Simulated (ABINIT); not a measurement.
# Band structure of GaP

GaP, hexagonal, space group P6₃mc (No. 186), with a = 3.842 Å and c = 6.333 Å. These bands were computed with LDA in ABINIT (a plane-wave cutoff of 1225 eV). Dots are the computed points. Zero is the top of the valence band.

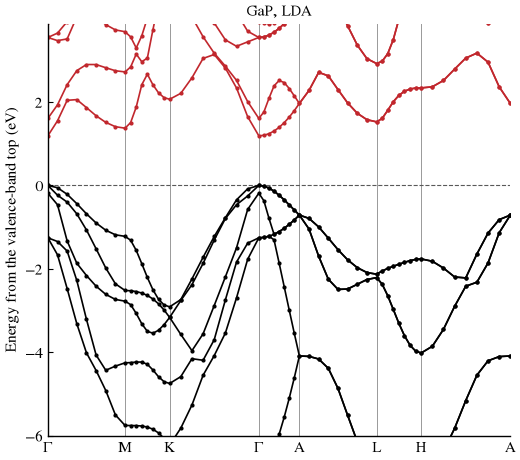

**Where on the path does the valence band peak?** At Γ.

**Where is the bottom of the conduction band?** At Γ.

**Is the gap on this path direct, and how large is it?** Direct, 1.19 eV.

Gaps from LDA tend to fall short of measured ones, often by a third or more.

Measured cost of this study's runs, whether or not they are used above (ABINIT, LDA, GaP, 4 atoms, cutoff 45 Ha), all on 8 MPI ranks of Arm Neoverse N1, shared host:

| run | k-mesh | wall time |
| --- | --- | --- |
| SCF | 6×6×4 | 88 s |
| bands | – | 2 min |

Each time is that of one step. Some steps read the files of earlier runs, which need not all be listed here.
